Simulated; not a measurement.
# Single-point calculation, with input and output: ZnSiH3Cl

System: ZnSiH3Cl, SMILES [SiH3][Zn][Cl].
Method: RKS wB97M-V/def2-TZVPP.

The geometry is a minimum found at another level. The geometry comes from this level: PBE0-D4/def2-TZVP.

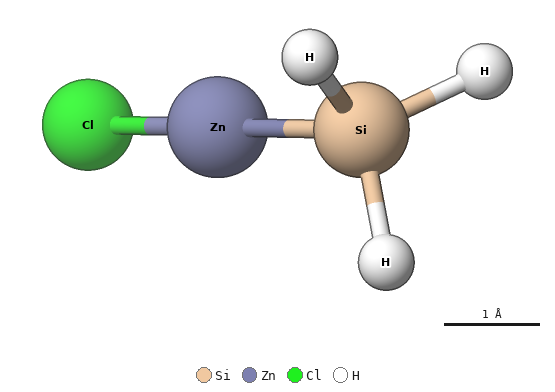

The structure as given in the input (ball-and-stick view, seen at a tilt). Sticks mark near contacts. Bond lengths as drawn: Cl–Zn 2.12 Å, H–Si 1.49 Å and Si–Zn 2.35 Å.

## Input file
```yaml
crystal:
  periodic: [false, false, false]
  atoms:
    - {symbol: Si, position_ang: [-0.693603, 0.359440, -0.392047]}
    - {symbol: Zn, position_ang: [1.171521, -0.607360, 0.661734]}
    - {symbol: Cl, position_ang: [2.851316, -1.477438, 1.610896]}
    - {symbol: H, position_ang: [-0.499433, 0.401221, -1.866601]}
    - {symbol: H, position_ang: [-1.923887, -0.426458, -0.104952]}
    - {symbol: H, position_ang: [-0.905914, 1.750586, 0.090970]}
basis:
  gaussian: {orbitals: def2-TZVPP}
hamiltonian: {xc: {name: wB97M-V}}
```

Machine: 2 threads of Arm Neoverse V2, 23 GiB of memory available, shared host.

Run as:
```bash
dft run in.yaml --threads 2 --pin off --events-out ev --progress --plain --max-ram 4352MiB
```

## What the program printed
```
Functional definition: wB97M-V
  name "wB97M-V"
  cite "Mardirossian & Head-Gordon, J. Chem. Phys. 144, 214110 (2016) doi:10.1063/1.4952647"
  cite "Becke, J. Chem. Phys. 107, 8554 (1997) doi:10.1063/1.475007"
  cite "Vydrov & Van Voorhis, J. Chem. Phys. 133, 244103 (2010) doi:10.1063/1.3521275"
  # Of w^i u^j: cxij and so on, Table III.
  parameter omega = 0.3/bohr
  parameter cx = 0.15
  parameter cx01 = 1.007
  parameter cx10 = 0.259
  parameter css00 = 0.443
  parameter css04 = -1.437
  parameter css10 = -4.535
  parameter css20 = -3.390
  parameter css43 = 4.278
  parameter cos00 = 1.000
  parameter cos10 = 1.358
  parameter cos20 = 2.924
  parameter cos21 = -8.812
  parameter cos60 = -1.390
  parameter cos61 = 9.142
  parameter b = 6.0
  parameter c = 0.01
  gx(w, u) = 1 - cx + cx01*u + cx10*w
  gss(w, u) = css00 + css04*u^4 + css10*w + css20*w^2 + css43*w^4*u^3
  gos(w, u) = cos00 + cos10*w + (cos20 + cos21*u)*w^2 + (cos60 + cos61*u)*w^6
  exchange = spin_sum(e_x_unif_sr(omega)*gx(b97_w, b97_u_x)) + cx*exact_x_sr(omega) + exact_x_lr(omega)
  correlation = spin_sum(e_c_pw_mod_same_spin*gss(b97_w, b97_u_same))
      + integral(e_c_pw_mod_opposite_spin*gos(b97_w_opposite, b97_u_opposite)) + vv10(b, c)
1314 factors; their error is unknown
223 factors; integrals over basis functions are off by at most 2.9e-5 eV
mean field evaluation 1: about -68865.3157 eV, gradient 3.3e1 eV
mean field evaluation 2: about -68865.1027 eV, gradient 5.1e1 eV
mean field evaluation 4: about -68867.0533 eV, gradient 1.2e0 eV
mean field evaluation 8: about -68867.1285 eV, gradient 2.3e-2 eV
mean field -68867.12847708 eV, -2530.8202917165 hartree, gradient 2.3e-5 eV, S^2 0.000000; 0 other end points of the search recorded, 0 dependent functions left out
reference -68867.12853021 eV, -2530.8202936689 hartree; 32, 32 occupied and 158, 158 virtual orbitals, 1314 factors
Total energy: -68867.12853021 eV, -2530.8202936689 hartree
```

## Results in brief

| quantity | value |
| --- | --- |
| outcome | converged |
| total energy | −68867.1285 eV |
| SCF solution under orbital rotations | stable |
| wall time | 11 s (CPU time 20 s) |
| peak memory | 0.49 GiB |
